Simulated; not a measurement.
**MnGa7N8: geometry relaxation (part 1 of 3)**

- system: MnGa7N8 (defect cell, 16 atoms in the cell)
- method: DFT HSE06, scalar-relativistic, plane waves, PAW, spin-polarised (unnamed code)

The structure derives from a Materials Project entry. It belongs to a series of runs on one base structure; here: Mn on a Ga site (b), charge +0, atoms relaxed at the host's cell, started again with a moment of 2 μB. Figures and captions count atoms from 1; the log counts them from 0 in places.

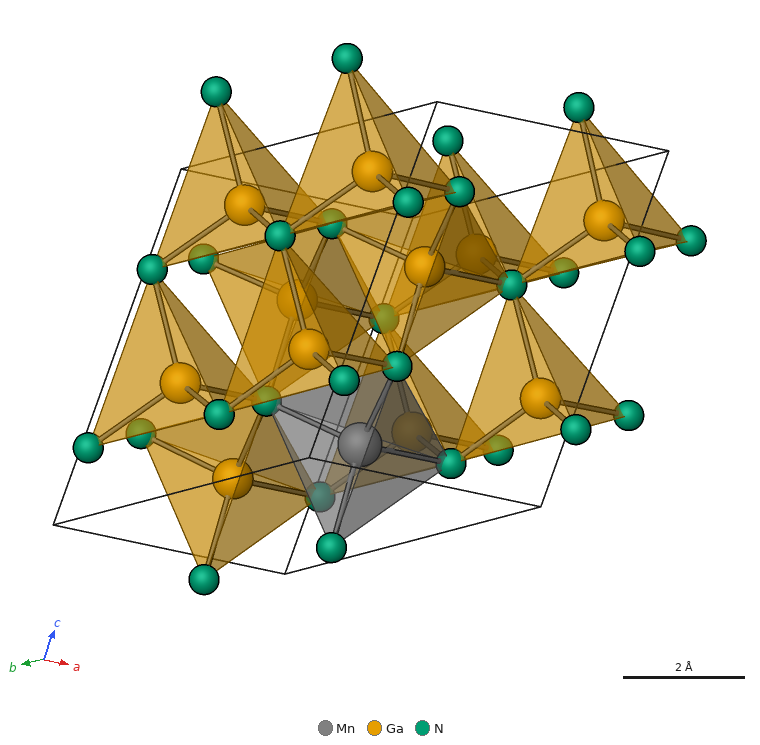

**Figure 1.** The structure as given in the input (polyhedral view of the cell of the calculation, seen at an oblique angle; polyhedra are completed across the faces of the cell).

The input
```yaml
crystal:
  lattice:
    - [0.0, 0.0, 5.1783614985]
    - [-3.1845853157, -5.5158635678, 0.0]
    - [6.3691706314, 0.0, 0.0]
  atoms:
    - { symbol: Mn, position: [0.4963111149, 0.335084112, 0.1684276532], spin: 2.0 }
    - { symbol: Ga, position: [0.5002579756, 0.3357632361, 0.6689109499] }
    - { symbol: Ga, position: [0.5002485659, 0.8345420439, 0.1676959675] }
    - { symbol: Ga, position: [0.5002661091, 0.8339813465, 0.6695218251] }
    - { symbol: Ga, position: [0.9971593027, 0.1679573494, 0.8354473125] }
    - { symbol: Ga, position: [0.9983810415, 0.1674435923, 0.3360851526] }
    - { symbol: Ga, position: [0.9982870887, 0.6678783993, 0.8356240775] }
    - { symbol: Ga, position: [0.9971734392, 0.6681637784, 0.3356272599] }
    - { symbol: "N", position: [0.8878296252, 0.3342913161, 0.1692945775] }
    - { symbol: "N", position: [0.8751730351, 0.3351807727, 0.6693621141] }
    - { symbol: "N", position: [0.8751659342, 0.8341493356, 0.1683127326] }
    - { symbol: "N", position: [0.8751300027, 0.8343878393, 0.6691624489] }
    - { symbol: "N", position: [0.3733214326, 0.1657365057, 0.8301441067] }
    - { symbol: "N", position: [0.3734555938, 0.1642722922, 0.3391773088] }
    - { symbol: "N", position: [0.3752340302, 0.6680273168, 0.835422307] }
    - { symbol: "N", position: [0.373309874, 0.6733896596, 0.3377690333] }
  host:
    lattice:
      - [3.1845853157, 0.0, 0.0]
      - [-1.5922926579, 2.7579317839, 0.0]
      - [0.0, 0.0, 5.1783614985]
    atoms:
      - { symbol: Ga, position: [0.6666666667, 0.3333333333, 0.4988919422] }
      - { symbol: Ga, position: [0.3333333333, 0.6666666667, 0.9988919422] }
      - { symbol: "N", position: [0.6666666667, 0.3333333333, 0.8761080578] }
      - { symbol: "N", position: [0.3333333333, 0.6666666667, 0.3761080578] }
basis:
  ecutwfc: 420
  xc_grid: 2
kpoints:
  mp_grid: { grid: [2, 2, 2], shift: [0.0, 0.0, 0.0] }
hamiltonian:
  xc: hse06
scf:
  occupations: { method: gaussian, width: 0.01 }
output:
  forces: true
  stress: false
  eigenvalues: true
  populations: true
  charged_corrections: { defect_position: [0.49889194, 0.33333333, 0.16666667] }
  write_density: true
  write_potential: true
  elf: true
  volumetric_format: npy
magnetization:
  spin_polarized: true
relax:
  adjacent_minimum: "off"
  f_tol: 0.025
  max_steps: 45
```

Hardware: 8 threads of Intel Xeon (Sapphire Rapids), 32 GiB of memory available, shared host.

Launched with:
```bash
dft run input.yaml --threads 8 --pin off --max-ram 20480MiB --backend cpu --events-out ev --progress --plain --runs-dir out
```

What the program printed
```
exact exchange: scf.exx.singularity resolves to wigner_seitz, which cuts the screened interaction at the faces of the exchange supercell's Wigner-Seitz cell, so that each pair interacts once, at the shortest of its separations (the periodic images that this leaves out come, for a point-like exchange hole, to about 0.002 eV on a filled level). The cut falls within the interaction's reach, and what an exchange supercell this small leaves in the energy, the band gaps and, where it is computed, the pressure is not bounded here. The exchange supercell (the smallest cell that an SCF of this deck is solved on times the 2×2×2 mesh of the exchange sum) has its nearest image at L = 10.36 Å, 2.15 times the interaction's range 1/ω = 4.81 Å. A denser mesh of the exchange sum (kpoints.mp_grid; where a k-mesh is refused, the cell repeated along its short axes), shrinks what is left. The k-mesh (kpoints.mp_grid) can leave an error of its own, as it does under a semilocal functional: two runs of this structure under PBE, one on that k-mesh and one on a denser one or on the cell repeated (per cell), show about how large it is in the energy; in a metal the hybrid's can be larger than they show. Converge the k-mesh under the hybrid itself. See scf.exx.q_mesh
Engine: dft, x86_64-unknown-linux-gnu
Pseudopotentials: kind: paw
Pseudopotential: Mn, paw, valence charge 15, recommended cutoff 420 eV (normal), Mn.paw
Pseudopotential: Ga, paw, valence charge 13, recommended cutoff 420 eV (normal), Ga.paw
Pseudopotential: N, paw, valence charge 5, recommended cutoff 420 eV (normal), N.paw
Functional definition: HSE06
  parameter a = 0.25
  parameter omega = 0.11/bohr
  exchange = pbe_x - a*pbe_x_sr(omega) + a*exact_x_sr(omega)
  correlation = pbe_c
Crystal: 16 atoms, lattice volume = 181.923 Å³
Basis set: ecut = 420 eV, 3545 PW (Γ), exchange–correlation on 72×90×90 points (8 copies of the dense FFT grid, shifted against one another)
Bands: 90, of which v1, the nominal top of the filled ones, is band 73 counted from 1 (72 counted from 0)
Symmetry: 1 space group operations
Space group: P1 (ITA 1), of the structure as read, at distance tolerance 5.7e-5 Å
Magnetic group: BNS 1.1 (UNI 1), of the structure as read, at distance tolerance 5.7e-5 Å
k-points: 8
Non-local potential: Mn, projectors of the file, l = 0: 3, l = 1: 2, l = 2: 3, l = 3: 1
Non-local potential: Ga, projectors of the file, l = 0: 2, l = 1: 2, l = 2: 3, l = 3: 1
Non-local potential: N, projectors of the file, l = 0: 2, l = 1: 2, l = 2: 1
PAW form: soft (Blöchl's): semilocal exchange-correlation on the pseudo side does not see the compensation charge
PAW frozen core: Mn, regenerated for the run's functional, and the local potential with it (the file was generated under x = pbe(κ = 0.804, μ = 0.2195149727645171), c = pbe(β = 0.06672455060314922))
PAW frozen core: Ga, regenerated for the run's functional, and the local potential with it (the file was generated under x = pbe(κ = 0.804, μ = 0.2195149727645171), c = pbe(β = 0.06672455060314922))
PAW frozen core: N, regenerated for the run's functional, and the local potential with it (the file was generated under x = pbe(κ = 0.804, μ = 0.2195149727645171), c = pbe(β = 0.06672455060314922))
PAW one-centre angular grid: Mn, 590 points (default); XC on 64 Gauss nodes
PAW one-centre angular grid: Ga, 590 points (default); XC on 64 Gauss nodes
PAW one-centre angular grid: N, 110 points (default); XC on 64 Gauss nodes
Initial density: superposition of atomic densities (chi_scale 0.1, normalization cell, long waves kept (reshape's long-wave potential 0.07 eV rms))
Starting moments: Σ|m| = 2 μB on 1 of 16 sites
Initial wavefunctions: pseudopotential atomic-orbital guess
Functional: x = pbe(κ = 0.804, μ = 0.2195149727645171), c = pbe(β = 0.06672455060314922), warm-up for x = pbe(κ = 0.804, μ = 0.2195149727645171) + 0.25 (exact − pbe) at short range (hse, ω = 0.20786987370883472 Å⁻¹), c = pbe(β = 0.06672455060314922); HSE06 as pw.x's `hse` composes it (authors' and Libxc's form: `xc: wpbeh`)
iter 1 solved again at ethr=3.58e-2 eV; its pass at ethr=1.00e-1 eV (dr2=5.22e1 eV) is discarded
SCF iter   1: F=—  HF=-33463.866890 eV  |F-HF|=—  |Δ(HF+E_count)|=         —  Δρ=8.68e-2 (↑6.77e-2 ↓8.68e-2)  dr2=5.17e1  dr2_m=2.72e-1  M=1.500 μB ∫|m|=1.730 μB  β_m=0.30  ethr=3.58e-2  ⟨swp⟩=2.0  Hψ=6818  notcnv=0
preconditioner: auto → none  [insulator: Δε(μ)=0.047 eV  Ē_g=15.192 eV  σ=0.010 eV  W_gap=1.00  n_scr=58 (ndim 8)  ℏωp=32.3 eV  f_vac=0.000  D(μ)=0.05/eV (n_scr^D=0)]
SCF iter   2: F=—  HF=-33472.444311 eV  |F-HF|=—  |Δ(HF+E_count)|=    8.58e0  Δρ=1.90e-1 (↑1.90e-1 ↓1.00e-1)  dr2=2.10e2  dr2_m=3.70e0  M=0.250 μB ∫|m|=0.396 μB  β_m=0.30  ethr=3.54e-2  ⟨swp⟩=5.4  Hψ=3633  notcnv=0  defer=4
SCF iter   3: F=—  HF=-33457.403944 eV  |F-HF|=—  |Δ(HF+E_count)|=    1.50e1  Δρ=4.02e-2 (↑4.02e-2 ↓3.42e-2)  dr2=1.20e1  dr2_m=4.83e-2  M=1.500 μB ∫|m|=1.671 μB  β_m=1.00  ethr=3.54e-2  ⟨swp⟩=5.1  Hψ=3587  notcnv=0
iter 4 solved again at ethr=4.49e-4 eV; its pass at ethr=8.21e-3 eV (dr2=6.56e-1 eV) is discarded
SCF iter   4: F=—  HF=-33456.315756 eV  |F-HF|=—  |Δ(HF+E_count)|=    1.09e0  Δρ=2.72e-2 (↑2.72e-2 ↓2.59e-2)  dr2=6.40e-1  dr2_m=8.87e-1  M=2.500 μB ∫|m|=2.601 μB  β_m=1.00  ethr=4.49e-4  ⟨swp⟩=6.5  Hψ=6352  notcnv=0  defer=23
SCF iter   5: F=—  HF=-33456.356270 eV  |F-HF|=—  |Δ(HF+E_count)|=   4.05e-2  Δρ=2.56e-2 (↑2.05e-2 ↓2.56e-2)  dr2=2.88e-1  dr2_m=8.08e-1  M=3.484 μB ∫|m|=3.540 μB  β_m=1.00  ethr=4.39e-4  ⟨swp⟩=5.9  Hψ=3833  notcnv=0  defer=3
SCF iter   6: F=—  HF=-33456.439580 eV  |F-HF|=—  |Δ(HF+E_count)|=   8.33e-2  Δρ=1.82e-2 (↑1.42e-2 ↓1.82e-2)  dr2=2.15e-1  dr2_m=3.48e-1  M=4.000 μB ∫|m|=4.064 μB  β_m=1.00  ethr=1.98e-4  ⟨swp⟩=5.6  Hψ=3561  notcnv=0
SCF iter   7: F=—  HF=-33456.618512 eV  |F-HF|=—  |Δ(HF+E_count)|=   1.79e-1  Δρ=5.93e-3 (↑5.67e-3 ↓5.93e-3)  dr2=7.13e-2  dr2_m=1.28e-2  M=4.000 μB ∫|m|=4.108 μB  β_m=1.00  ethr=1.47e-4  ⟨swp⟩=3.6  Hψ=3051  notcnv=0
SCF iter   8: F=—  HF=-33456.904364 eV  |F-HF|=—  |Δ(HF+E_count)|=   2.86e-1  Δρ=2.30e-3 (↑2.30e-3 ↓1.62e-3)  dr2=5.05e-3  dr2_m=3.72e-3  M=4.000 μB ∫|m|=4.136 μB  β_m=0.30  ethr=4.89e-5  ⟨swp⟩=5.4  Hψ=3512  notcnv=0  defer=11
Mixer restart at iter 8: flushing history
spin-set hold released at iteration 8 (site moments contracting): the magnetisation degrees of freedom join the quasi-Newton model from the next iteration; the mixer history was flushed
SCF iter   9: F=—  HF=-33457.091026 eV  |F-HF|=—  |Δ(HF+E_count)|=   1.87e-1  Δρ=2.50e-3 (↑1.99e-3 ↓2.50e-3)  dr2=2.77e-3  dr2_m=7.30e-3  M=4.000 μB ∫|m|=4.155 μB  β_m=0.65  ethr=3.46e-6  ⟨swp⟩=5.8  Hψ=3901  notcnv=0  defer=1
SCF iter  10: F=—  HF=-33457.396935 eV  |F-HF|=—  |Δ(HF+E_count)|=   3.06e-1  Δρ=1.14e-2 (↑1.14e-2 ↓7.53e-3)  dr2=7.70e-1  dr2_m=9.44e-3  M=4.000 μB ∫|m|=4.206 μB  β_m=0.42  ethr=1.90e-6  ⟨swp⟩=5.6  Hψ=5345  notcnv=0  recentre
SCF iter  11: F=—  HF=-33457.291556 eV  |F-HF|=—  |Δ(HF+E_count)|=   1.05e-1  Δρ=2.77e-3 (↑1.01e-3 ↓2.77e-3)  dr2=1.06e-2  dr2_m=5.47e-3  M=4.000 μB ∫|m|=4.215 μB  β_m=0.46  ethr=1.90e-6  ⟨swp⟩=5.6  Hψ=5262  notcnv=0  defer=2
SCF iter  12: F=—  HF=-33457.291785 eV  |F-HF|=—  |Δ(HF+E_count)|=   2.28e-4  Δρ=1.60e-3 (↑1.60e-3 ↓1.04e-3)  dr2=5.00e-3  dr2_m=2.24e-3  M=4.000 μB ∫|m|=4.223 μB  β_m=0.44  ethr=1.90e-6  ⟨swp⟩=5.9  Hψ=4236  notcnv=0
SCF iter  13: F=—  HF=-33457.291573 eV  |F-HF|=—  |Δ(HF+E_count)|=   2.12e-4  Δρ=3.56e-4 (↑3.12e-4 ↓3.56e-4)  dr2=9.81e-5  dr2_m=1.72e-4  M=4.000 μB ∫|m|=4.228 μB  β_m=0.45  ethr=1.90e-6  ⟨swp⟩=5.9  Hψ=3748  notcnv=0  defer=11
SCF iter  14: F=—  HF=-33457.291632 eV  |F-HF|=—  |Δ(HF+E_count)|=   5.93e-5  Δρ=1.34e-4 (↑1.34e-4 ↓1.17e-4)  dr2=8.51e-5  dr2_m=1.23e-5  M=4.000 μB ∫|m|=4.231 μB  β_m=0.37  ethr=6.72e-8  ⟨swp⟩=4.4  Hψ=3408  notcnv=0  defer=2
SCF iter  15: F=—  HF=-33457.291619 eV  |F-HF|=—  |Δ(HF+E_count)|=   1.30e-5  Δρ=6.04e-5 (↑6.04e-5 ↓5.98e-5)  dr2=8.12e-7  dr2_m=5.84e-6  M=4.000 μB ∫|m|=4.232 μB  β_m=0.55  ethr=5.83e-8  ⟨swp⟩=3.3  Hψ=2905  notcnv=0  defer=1
SCF iter  16: F=—  HF=-33457.291625 eV  |F-HF|=—  |Δ(HF+E_count)|=   5.48e-6  Δρ=3.63e-5 (↑3.09e-5 ↓3.63e-5)  dr2=3.81e-6  dr2_m=1.28e-6  M=4.000 μB ∫|m|=4.233 μB  β_m=0.52  ethr=5.56e-10  ⟨swp⟩=4.8  Hψ=4515  notcnv=0
SCF iter  17: F=—  HF=-33457.291625 eV  |F-HF|=—  |Δ(HF+E_count)|=   5.23e-7  Δρ=1.53e-5 (↑1.53e-5 ↓1.22e-5)  dr2=1.09e-6  dr2_m=1.27e-7  M=4.000 μB ∫|m|=4.234 μB  β_m=0.45  ethr=5.56e-10  ⟨swp⟩=4.8  Hψ=3635  notcnv=0
SCF iter  18: F=—  HF=-33457.291625 eV  |F-HF|=—  |Δ(HF+E_count)|=   1.31e-7  Δρ=5.09e-6 (↑4.56e-6 ↓5.09e-6)  dr2=1.17e-7  dr2_m=1.67e-8  M=4.000 μB ∫|m|=4.234 μB  β_m=0.42  ethr=5.56e-10  ⟨swp⟩=3.9  Hψ=3023  notcnv=0
SCF iter  19: F=—  HF=-33457.291625 eV  |F-HF|=—  |Δ(HF+E_count)|=   4.22e-9  Δρ=2.39e-6 (↑2.39e-6 ↓2.13e-6)  dr2=7.99e-9  dr2_m=6.41e-9  M=4.000 μB ∫|m|=4.234 μB  β_m=0.54  ethr=8.01e-11  ⟨swp⟩=3.6  Hψ=2930  notcnv=0
SCF iter  20: F=—  HF=-33457.291625 eV  |F-HF|=—  |Δ(HF+E_count)|=   5.86e-9  Δρ=1.37e-6 (↑1.37e-6 ↓1.15e-6)  dr2=5.84e-9  dr2_m=1.50e-9  M=4.000 μB ∫|m|=4.234 μB  β_m=0.54  ethr=5.48e-12  ⟨swp⟩=3.9  Hψ=3745  notcnv=0
SCF iter  21: F=—  HF=-33457.291625 eV  |F-HF|=—  |Δ(HF+E_count)|=  4.73e-10  Δρ=4.95e-7 (↑4.77e-7 ↓4.95e-7)  dr2=5.39e-10  dr2_m=3.02e-10  M=4.000 μB ∫|m|=4.234 μB  β_m=0.56  ethr=4.00e-12  ⟨swp⟩=3.9  Hψ=3063  notcnv=0
SCF iter  22: F=-33457.291625 eV  HF=-33457.291625 eV  |F-HF|=4.58e-10  |Δ(HF+E_count)|=  3.27e-10  Δρ=2.82e-7 (↑2.82e-7 ↓2.66e-7)  dr2=5.39e-10  dr2_m=4.57e-11  M=4.000 μB ∫|m|=4.234 μB  ethr=2.73e-12 (applied; sched 1.00e-12)  ⟨swp⟩=3.0  Hψ=2736  notcnv=0
SCF 1 converged in 22 iterations: F = -33457.291625 eV  dr2 = 5.39e-10
  greatest PAW one-centre occupation: 1.002 electrons in one spin orbital (limit 2), on the Mn atom at site 0 (counted from 0), in its partial waves of l = 1
Initial density: handed on by an earlier stage of this run
Starting moments: Σ|m| = 2 μB on 1 of 16 sites; this step starts from the density that it was given
Initial wavefunctions: those handed on with the density
Functional: x = pbe(κ = 0.804, μ = 0.2195149727645171) + 0.25 (exact − pbe) at short range (hse, ω = 0.20786987370883472 Å⁻¹), c = pbe(β = 0.06672455060314922); HSE06 as pw.x's `hse` composes it (authors' and Libxc's form: `xc: wpbeh`)
Exchange kernel: α = 0.2500, screened, ω = 0.2079 Å⁻¹, Wigner–Seitz truncation, v(0) = 961.6911 eV·Å³, q-mesh 2×2×2, nearest image of the exchange supercell L = 10.36 Å, pair-density grid 25×30×30, without the augmentation charges, whose exchange is taken in its separable form by FFT convolution over the k-point mesh (sized by the pseudopotential files, 36×40×40 at the most), smooth part of the exact exchange by density-matrix convolution
Frozen-core exchange: fock
iter 1 solved again at ethr=1.30e-4 eV; its pass at ethr=1.00e-1 eV (dr2=1.90e-1 eV) is discarded
```

The HSE06 relaxation behind this (16 atoms in its input) took 70 s of wall time on 8 threads of Intel Xeon Platinum 8488C (Sapphire Rapids). The machine was shared, so the time is rough. The unnamed code was a development build.
